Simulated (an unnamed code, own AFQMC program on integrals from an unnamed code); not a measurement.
# Ge₂ (singlet): AFQMC on the coupled-cluster ladder at distance Ge1–Ge2 = 8.343 Å, cc-pVDZ

How near does AFQMC come to the top of the ladder for Ge₂ (singlet)?

Method: cc-pVDZ, frozen cores; program: unnamed code, Gaussian basis, and an in-house AFQMC program on its integrals; all values are calculated.

The runs, in order: PBE (unrestricted); r2SCAN (unrestricted); PBE0 (unrestricted); B3LYP (unrestricted); B2PLYP (unrestricted); CCSD(T) on RHF; Phaseless AFQMC, single-determinant trial on RHF; Free-projection AFQMC, first-order trial on RHF; Free-projection AFQMC, CISD trial on RHF; UHF; CCSD(T) on UHF; Phaseless AFQMC, CISD trial on UHF; Phaseless AFQMC, single-determinant trial on UHF; Free-projection AFQMC, first-order trial on UHF; Free-projection AFQMC, CISD trial on UHF.

16 further runs of the same task are left out: 16 that didn't finish.

## 1. The geometry

The geometry derives from a PBE0/def2-TZVP stationary point (not a proven minimum). One bond is set to the value named and the two fragments are kept rigid. No spin-orbit coupling is included. The filled d shell of Ge may be among the frozen orbitals whatever the setting's name suggests; the logs give the count.

2 atoms, charge 0, spin multiplicity 1.

Atoms are counted from 1 here; the program's logs count them from 0.

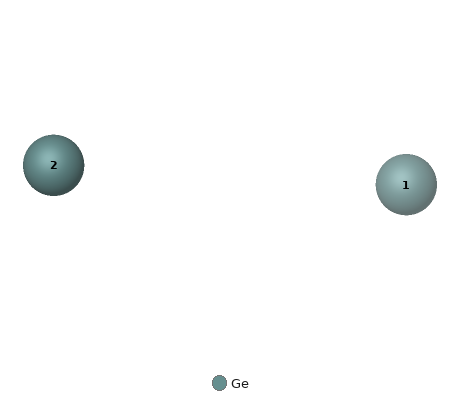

The geometry (germanium teal); atoms are numbered from 1 in the order of the file.

## 2. PBE (unrestricted)

in.yaml reads:

```yaml
crystal:
  periodic: [false, false, false]
  atoms:
    - {symbol: Ge, position_ang: [0.000000, 0.000000, 0.000000]}
    - {symbol: Ge, position_ang: [0.000000, 0.000000, 8.343000]}
basis:
  gaussian: {orbitals: cc-pVDZ}
magnetization: {spin_polarized: true, initial_magnetization: 0}
hamiltonian: {xc: {name: PBE}}
output: {orbitals: {seedname: orbitals}}
```

Launch:

```console
$ dft run in.yaml --threads 1 --pin off --events-out ev --progress --plain --max-ram 1382MiB
```

Output (excerpt; [...] marks lines left out):

```text
Functional definition: PBE
  name "PBE"
  cite "Perdew, Burke & Ernzerhof, Phys. Rev. Lett. 77, 3865 (1996) doi:10.1103/PhysRevLett.77.3865"
  parent pbe
[...]
658 factors; integrals over basis functions are off by at most 3.0e-5 eV
[...]
mean field -113012.88097726 eV, -4153.1467730324 hartree, gradient 1.6e-6 eV, S^2 2.003668; 39 other end points of the search recorded, 0 dependent functions left out
reference -113012.88102364 eV, -4153.1467747369 hartree; 32, 32 occupied and 22, 22 virtual orbitals, 658 factors
Total energy: -113012.88102364 eV, -4153.1467747369 hartree
```

It took 69 s on 1 thread of Intel Xeon Platinum 8175M at 2.50GHz (Skylake/Cascade Lake), shared host.

From the report: ⟨S²⟩ of the determinant 2.004 (pure singlet: 0.00). The determinant is far from a pure spin state, so its energy mixes those of several spin states (harmless only where they are near-degenerate, as at dissociation).

## 3. r2SCAN (unrestricted)

in.yaml: that of step 2 with these lines changed.

```diff
@@ -8,3 +8,2 @@
 magnetization: {spin_polarized: true, initial_magnetization: 0}
-hamiltonian: {xc: {name: PBE}}
-output: {orbitals: {seedname: orbitals}}
+hamiltonian: {xc: {name: r2SCAN}}
```

The command is unchanged.

Output (excerpt; [...] marks lines left out):

```text
Functional definition: r2SCAN
  name "r2SCAN"
  cite "Furness, Kaplan, Ning, Perdew & Sun, J. Phys. Chem. Lett. 11, 8208 (2020) doi:10.1021/acs.jpclett.0c02405"
  cite "Furness, Kaplan, Ning, Perdew & Sun, J. Phys. Chem. Lett. 11, 9248 (2020) doi:10.1021/acs.jpclett.0c03077"
  parent r2scan
[...]
658 factors; integrals over basis functions are off by at most 3.0e-5 eV
[...]
mean field -113029.22497351 eV, -4153.7474038161 hartree, gradient 1.4e-6 eV, S^2 2.008824; 40 other end points of the search recorded, 0 dependent functions left out
reference -113029.22498887 eV, -4153.7474043806 hartree; 32, 32 occupied and 22, 22 virtual orbitals, 658 factors
Total energy: -113029.22498887 eV, -4153.7474043806 hartree
```

Run time: 3.6 min. Hardware: 1 thread of Intel Xeon Platinum 8175M at 2.50GHz (Skylake/Cascade Lake), shared host.

From the report: ⟨S²⟩ of the determinant 2.009 (pure singlet: 0.00). The determinant is far from a pure spin state, so its energy mixes those of several spin states (harmless only where they are near-degenerate, as at dissociation).

## 4. PBE0 (unrestricted)

in.yaml: that of step 3 with these lines changed.

```diff
@@ -8,2 +8,3 @@
 magnetization: {spin_polarized: true, initial_magnetization: 0}
-hamiltonian: {xc: {name: r2SCAN}}
+hamiltonian: {xc: {name: PBE0}}
+output: {orbitals: {seedname: orbitals}}
```

Launched as before.

Output (excerpt; [...] marks lines left out):

```text
Functional definition: PBE0
  name "PBE0"
  cite "Adamo & Barone, J. Chem. Phys. 110, 6158 (1999) doi:10.1063/1.478522"
  cite "Perdew, Burke & Ernzerhof, Phys. Rev. Lett. 77, 3865 (1996) doi:10.1103/PhysRevLett.77.3865"
  parent pbe
[...]
658 factors; integrals over basis functions are off by at most 3.0e-5 eV
[...]
mean field -113015.83225872 eV, -4153.2552306256 hartree, gradient 5.4e-6 eV, S^2 2.005845; 26 other end points of the search recorded, 0 dependent functions left out
reference -113015.83229350 eV, -4153.2552319035 hartree; 32, 32 occupied and 22, 22 virtual orbitals, 658 factors
Total energy: -113015.83229350 eV, -4153.2552319035 hartree
```

Wall time 71 s (1 thread of Intel Xeon Platinum 8175M at 2.50GHz (Skylake/Cascade Lake), shared host); peak memory 0.25 GiB.

From the report: ⟨S²⟩ of the determinant 2.006 (pure singlet: 0.00). The determinant is far from a pure spin state, so its energy mixes those of several spin states (harmless only where they are near-degenerate, as at dissociation).

## 5. B3LYP (unrestricted)

in.yaml: that of step 4 with these lines changed.

```diff
@@ -8,3 +8,2 @@
 magnetization: {spin_polarized: true, initial_magnetization: 0}
-hamiltonian: {xc: {name: PBE0}}
-output: {orbitals: {seedname: orbitals}}
+hamiltonian: {xc: {name: B3LYP}}
```

The command is unchanged.

Output (excerpt; [...] marks lines left out):

```text
Functional definition: B3LYP
  name "B3LYP"
  cite "Stephens, Devlin, Chabalowski & Frisch, J. Phys. Chem. 98, 11623 (1994) doi:10.1021/j100096a001"
  cite "Becke, Phys. Rev. A 38, 3098 (1988) doi:10.1103/PhysRevA.38.3098"
  cite "Lee, Yang & Parr, Phys. Rev. B 37, 785 (1988) doi:10.1103/PhysRevB.37.785"
  cite "Vosko, Wilk & Nusair, Can. J. Phys. 58, 1200 (1980) doi:10.1139/p80-159"
[...]
658 factors; integrals over basis functions are off by at most 3.0e-5 eV
[...]
mean field -113032.68057131 eV, -4153.8743946929 hartree, gradient 1.1e-6 eV, S^2 2.003842; 33 other end points of the search recorded, 0 dependent functions left out
reference -113032.68084777 eV, -4153.8744048528 hartree; 32, 32 occupied and 22, 22 virtual orbitals, 658 factors
Total energy: -113032.68084777 eV, -4153.8744048528 hartree
```

It took 1.7 min on 1 thread of Intel Xeon Platinum 8175M at 2.50GHz (Skylake/Cascade Lake), shared host; peak memory 0.25 GiB.

From the report: ⟨S²⟩ of the determinant 2.004 (pure singlet: 0.00). The determinant is far from a pure spin state, so its energy mixes those of several spin states (harmless only where they are near-degenerate, as at dissociation).

## 6. B2PLYP (unrestricted)

in.yaml: that of step 5 with these lines changed.

```diff
@@ -8,2 +8,3 @@
 magnetization: {spin_polarized: true, initial_magnetization: 0}
-hamiltonian: {xc: {name: B3LYP}}
+hamiltonian: {xc: {name: B2PLYP}}
+correlation: {electrons: outside_noble_gas}
```

Same command.

Output (excerpt; [...] marks lines left out):

```text
Functional definition: B2PLYP
  name "B2PLYP"
  cite "Grimme, J. Chem. Phys. 124, 034108 (2006) doi:10.1063/1.2148954"
  cite "Becke, Phys. Rev. A 38, 3098 (1988) doi:10.1103/PhysRevA.38.3098"
  cite "Lee, Yang & Parr, Phys. Rev. B 37, 785 (1988) doi:10.1103/PhysRevB.37.785"
[...]
658 factors; integrals over basis functions are off by at most 3.0e-5 eV
[...]
mean field -113006.87936566 eV, -4152.9262178741 hartree, gradient 3.3e-8 eV, S^2 2.007873; 25 other end points of the search recorded, 0 dependent functions left out
28 core orbitals not correlated: weight in the atoms' cores, before any rotation towards them, 1.000 or more for the frozen orbitals, at most 0.000 for the correlated occupied ones
reference -113006.87953986 eV, -4152.9262242756 hartree; 4, 4 occupied and 22, 22 virtual orbitals, 658 factors
second order -2.78515823 eV of doubles, -0.00000000 eV of singles
Total energy: -113007.63153258 eV, -4152.9538594984 hartree
```

Wall time 2.2 min (1 thread of Intel Xeon Platinum 8175M at 2.50GHz (Skylake/Cascade Lake), shared host); peak memory 0.25 GiB.

From the report: ⟨S²⟩ of the determinant 2.008 (pure singlet: 0.00). The determinant is far from a pure spin state, so its energy mixes those of several spin states (harmless only where they are near-degenerate, as at dissociation).

## 7. CCSD(T) on RHF

in.yaml reads:

```yaml
crystal:
  periodic: [false, false, false]
  atoms:
    - {symbol: Ge, position_ang: [0.000000, 0.000000, 0.000000]}
    - {symbol: Ge, position_ang: [0.000000, 0.000000, 8.343000]}
basis:
  gaussian: {orbitals: cc-pVDZ}
magnetization: {spin_polarized: false}
correlation: {method: ccsd_t, electrons: outside_noble_gas, hamiltonian_folder: ham}
```

Launched as before.

Output (excerpt; [...] marks lines left out):

```text
Functional definition: HF
  name "HF"
  cite "Fock, Z. Phys. 61, 126 (1930) doi:10.1007/BF01340294"
  parent pbe
[...]
658 factors; integrals over basis functions are off by at most 3.0e-5 eV
[...]
mean field -112939.76192807 eV, -4150.4596975364 hartree, gradient 2.7e-10 eV, S^2 0.000000; 22 other end points of the search recorded, 0 dependent functions left out; unrestricted orbitals would lower it
[...]
determinant -112939.76192807 eV, -4150.4596975364 hartree, with singles and doubles -112943.93892465 eV, -4150.6131993295 hartree
determinant -112939.76115762 eV, -4150.4596692228 hartree, with singles and doubles -112943.93855430 eV, -4150.6131857195 hartree
determinant -112939.75543840 eV, -4150.4594590454 hartree, with singles and doubles -112943.93583867 eV, -4150.6130859219 hartree
determinant -112939.75285952 eV, -4150.4593642735 hartree, with singles and doubles -112943.93462802 eV, -4150.6130414311 hartree
[...]
determinant -112939.75285952 eV, -4150.4593642735 hartree, with singles and doubles -112943.96332830 eV, -4150.6140961469 hartree
determinant -112939.74649460 eV, -4150.4591303667 hartree, with singles and doubles -112943.96102519 eV, -4150.6140115093 hartree
[...]
unrestricted determinant -112943.12691728 eV, -4150.5833586089 hartree, S^2 2.0178
28 core orbitals not correlated: weight in the atoms' cores, before any rotation towards them, 1.000 or more for the frozen orbitals, at most 0.000 for the correlated occupied ones
reference -112939.76192807 eV, -4150.4596975364 hartree; 4, 4 occupied and 22, 22 virtual orbitals, 658 factors
second order -2.69783466 eV of doubles, -0.00000000 eV of singles
cycle   1  -4.20482380 eV  change   -1.1e-6 eV  update   5.8e-6
perturbative correction -0.13615707 eV, -0.0050036800 hartree
WARN: in the space of 8 natural orbitals, full CI finds another state of this spin 2.225 eV below this run's state, or below the method's energy where it doesn't find this run's state
Total energy: -112944.10290894 eV, -4150.6192256411 hartree
```

Wall time 65 s (1 thread of Intel Xeon Platinum 8175M at 2.50GHz (Skylake/Cascade Lake), shared host).

From the report: correlation -4.3410 eV; T1 0.010; largest double amplitude 0.35. The report marks this result as in doubt.

This run also writes the integrals to the folder ham.

## 8. Phaseless AFQMC, single-determinant trial on RHF

It reads the integrals that the CCSD(T) run on this determinant wrote.

Launch:

```console
$ afqmc ham --method phaseless --trial hf --walkers 140 --populations 1 --least-time 40 --time-step 0.005 --steps-per-block 20 --equilibration-blocks 160 --max-blocks 600 --target-error 0.00204 --factor-cut 1e-05 --seed 5172 --taylor-order 6
```

Output:

```text
orbitals 26  electrons 4 4  factors 138 of 658
reference energy -4150.45969754 Eh
CCSD correlation -0.15452641 Eh in 17 cycles, weight of the determinant in the CISD state 0.6135
energy of the start -4150.459698 Eh
 block  time / (1/Eh)  mean weight  energy / Eh
     1     0.100  1.0009  -4150.474287
     2     0.200  0.9998  -4150.488216
     3     0.300  1.0009  -4150.502730
     4     0.400  1.0010  -4150.512754
     5     0.500  1.0001  -4150.521565
     6     0.600  1.0004  -4150.528514
     7     0.700  0.9998  -4150.532839
     8     0.800  0.9995  -4150.532162
     9     0.900  1.0005  -4150.533706
    10     1.000  1.0005  -4150.540196
    15     1.500  1.0011  -4150.558851
    29     2.900  0.9994  -4150.586812
    43     4.300  0.9994  -4150.602281
    57     5.700  0.9995  -4150.605884
    71     7.100  0.9996  -4150.601768
    85     8.500  0.9998  -4150.602433
    99     9.900  1.0005  -4150.598341
   113    11.300  0.9978  -4150.603319
   127    12.700  1.0009  -4150.614412
   141    14.100  1.0002  -4150.624116
   155    15.500  1.0002  -4150.617791
   169    16.900  0.9998  -4150.637634
   183    18.300  1.0000  -4150.618606
   197    19.700  0.9987  -4150.643667
   211    21.100  0.9997  -4150.642431
   225    22.500  1.0003  -4150.611249
   239    23.900  0.9993  -4150.625602
   253    25.300  1.0007  -4150.648147
   267    26.700  1.0000  -4150.621042
   281    28.100  1.0005  -4150.619813
   295    29.500  1.0005  -4150.646815
   309    30.900  1.0018  -4150.628854
   323    32.300  1.0017  -4150.649649
   337    33.700  1.0011  -4150.648815
   351    35.100  0.9984  -4150.630226
   365    36.500  0.9997  -4150.600081
   379    37.900  0.9998  -4150.646044
   393    39.300  1.0019  -4150.641430
   407    40.700  0.9996  -4150.630609
   421    42.100  0.9998  -4150.627456
   435    43.500  0.9987  -4150.634992
   449    44.900  1.0003  -4150.626586
   463    46.300  0.9986  -4150.605722
   477    47.700  1.0008  -4150.630277
   491    49.100  0.9998  -4150.633111
   505    50.500  1.0003  -4150.627192
   519    51.900  1.0004  -4150.617612
   533    53.300  1.0008  -4150.641580
   547    54.700  0.9990  -4150.624821
blocks merged  error / Eh  count
     1  0.000856  400
     2  0.001081  200
     4  0.001349  100
     8  0.001671  50
    16  0.001800  25
    32  0.001654  12
energy -4150.633315 +/- 0.001800 Eh
```

Energy -112944.4863 ± 0.0490 eV. Caveats: constraint bias not in the error; lower state.

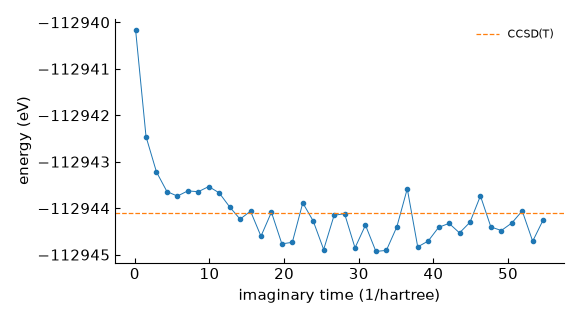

Block energies along the walk.

## 9. Free-projection AFQMC, first-order trial on RHF (settings varied)

It reads the integrals that the CCSD(T) run on this determinant wrote.

Launch:

```console
$ afqmc ham --method free --trial mp1 --walkers 50 --time-step 0.01 --max-blocks 120 --target-error 0.00136 --factor-cut 1e-06 --seed 9584 --times 0.0,0.2,0.4,0.8,1.2 --taylor-order 6
```

Output:

```text
orbitals 26  electrons 4 4  factors 156 of 658
reference energy -4150.45969754 Eh
CCSD correlation -0.15452422 Eh in 17 cycles, weight of the determinant in the CISD state 0.6136
repeat  energy at the last time / Eh  error
    10  -4150.617935  0.001544
    20  -4150.618263  0.001515
    30  -4150.616890  0.001223
time / (1/Eh)  energy / Eh  error  mean overlap
  0.00  -4150.615299  0.001006  1.1434
  0.20  -4150.615815  0.001168  1.1401
  0.40  -4150.616364  0.001223  1.1443
  0.80  -4150.616690  0.001280  1.1490
  1.20  -4150.616958  0.001179  1.1531
energy -4150.616958 +/- 0.001179 Eh
```

Energy -112944.0412 ± 0.0321 eV. Caveats: remainder of the start not in the error; lower state.

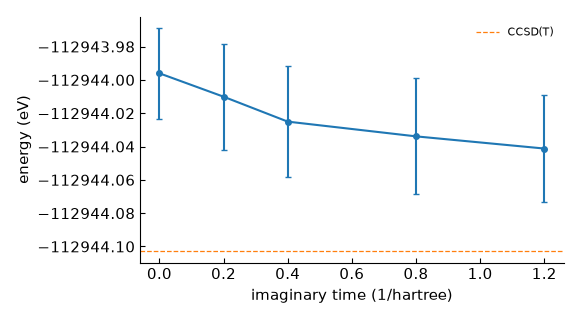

Energy against projection time, with error bars.

## 10. Free-projection AFQMC, CISD trial on RHF (settings varied)

It reads the integrals that the CCSD(T) run on this determinant wrote.

Launch:

```console
$ afqmc ham --method free --trial cisd --walkers 100 --time-step 0.05 --max-blocks 30 --target-error 0.00136 --factor-cut 1e-06 --seed 7875 --times 0,0.05,0.1,0.15 --taylor-order 6
```

Output:

```text
orbitals 26  electrons 4 4  factors 156 of 658
reference energy -4150.45969754 Eh
CCSD correlation -0.15452422 Eh in 17 cycles, weight of the determinant in the CISD state 0.6136
repeat  energy at the last time / Eh  error
    10  -4150.614639  0.000930
    20  -4150.615062  0.000671
    30  -4150.615275  0.000486
time / (1/Eh)  energy / Eh  error  mean overlap
  0.00  -4150.614063  0.000562  1.6189
  0.05  -4150.614595  0.000527  1.6173
  0.10  -4150.614841  0.000534  1.6169
  0.15  -4150.615275  0.000486  1.6188
energy -4150.615275 +/- 0.000486 Eh
```

Energy -112943.9954 ± 0.0132 eV. Caveats: remainder of the start not in the error; lower state.

## 11. UHF

in.yaml reads:

```yaml
crystal:
  periodic: [false, false, false]
  atoms:
    - {symbol: Ge, position_ang: [0.000000, 0.000000, 0.000000]}
    - {symbol: Ge, position_ang: [0.000000, 0.000000, 8.343000]}
basis:
  gaussian: {orbitals: cc-pVDZ}
magnetization: {spin_polarized: true, initial_magnetization: 0}
hamiltonian: {xc: hf}
output: {orbitals: {seedname: orbitals}}
```

Launch:

```console
$ dft run in.yaml --threads 1 --pin off --events-out ev --progress --plain --max-ram 1382MiB
```

Output (excerpt; [...] marks lines left out):

```text
Functional definition: HF
  name "HF"
  cite "Fock, Z. Phys. 61, 126 (1930) doi:10.1007/BF01340294"
  parent pbe
[...]
658 factors; integrals over basis functions are off by at most 3.0e-5 eV
[...]
mean field -112943.12691788 eV, -4150.5833586310 hartree, gradient 8.1e-6 eV, S^2 2.017777; 14 other end points of the search recorded, 0 dependent functions left out
reference -112943.12691788 eV, -4150.5833586310 hartree; 32, 32 occupied and 22, 22 virtual orbitals, 658 factors
Total energy: -112943.12691788 eV, -4150.5833586310 hartree
```

It took 28 s on 1 thread of Intel Xeon Platinum 8175M at 2.50GHz (Skylake/Cascade Lake), shared host.

From the report: ⟨S²⟩ of the determinant 2.018 (pure singlet: 0.00). The determinant is far from a pure spin state, so its energy mixes those of several spin states (harmless only where they are near-degenerate, as at dissociation).

## 12. CCSD(T) on UHF

in.yaml: that of step 11 with these lines changed.

```diff
@@ -8,3 +8,2 @@
 magnetization: {spin_polarized: true, initial_magnetization: 0}
-hamiltonian: {xc: hf}
-output: {orbitals: {seedname: orbitals}}
+correlation: {method: ccsd_t, electrons: outside_noble_gas, hamiltonian_folder: ham}
```

Launched as before.

Output (excerpt; [...] marks lines left out):

```text
Functional definition: HF
  name "HF"
  cite "Fock, Z. Phys. 61, 126 (1930) doi:10.1007/BF01340294"
  parent pbe
[...]
658 factors; integrals over basis functions are off by at most 3.0e-5 eV
[...]
mean field -112943.12691788 eV, -4150.5833586310 hartree, gradient 1.9e-10 eV, S^2 2.017777; 36 other end points of the search recorded, 0 dependent functions left out
determinant -112943.12691788 eV, -4150.5833586310 hartree, with singles and doubles -112946.18998449 eV, -4150.6959242527 hartree
determinant -112943.12674276 eV, -4150.5833521954 hartree, with singles and doubles -112946.18983514 eV, -4150.6959187644 hartree
determinant -112943.12544347 eV, -4150.5833044476 hartree, with singles and doubles -112946.18868392 eV, -4150.6958764579 hartree
determinant -112943.12485575 eV, -4150.5832828490 hartree, with singles and doubles -112946.18815743 eV, -4150.6958571097 hartree
[...]
determinant -112943.12485575 eV, -4150.5832828490 hartree, with singles and doubles -112946.18853320 eV, -4150.6958709187 hartree
determinant -112943.12339737 eV, -4150.5832292545 hartree, with singles and doubles -112946.18719867 eV, -4150.6958218758 hartree
determinant -112939.74649460 eV, -4150.4591303667 hartree, with singles and doubles -112943.93261483 eV, -4150.6129674479 hartree
determinant -112935.03697576 eV, -4150.2860587416 hartree, with singles and doubles -112942.70244918 eV, -4150.5677596939 hartree
28 core orbitals not correlated: weight in the atoms' cores, before any rotation towards them, 1.000 or more for the frozen orbitals, at most 0.000 for the correlated occupied ones
reference -112943.12691788 eV, -4150.5833586310 hartree; 4, 4 occupied and 22, 22 virtual orbitals, 658 factors
second order -2.18623844 eV of doubles, -0.00000000 eV of singles
cycle   1  -3.06344267 eV  change   -1.6e-8 eV  update   3.7e-6
perturbative correction -0.03884088 eV, -0.0014273759 hartree
Total energy: -112946.22920142 eV, -4150.6973654485 hartree
```

Run time: 99 s. Hardware: 1 thread of Intel Xeon Platinum 8175M at 2.50GHz (Skylake/Cascade Lake), shared host.

From the report: ⟨S²⟩ of the determinant 2.018 (pure singlet: 0.00); correlation -3.1023 eV; T1 0.008; largest double amplitude 0.10. The determinant is far from a pure spin state, so its energy mixes those of several spin states (harmless only where they are near-degenerate, as at dissociation).

This run also writes the integrals to the folder ham.

(Continued in part 2 of 2.)
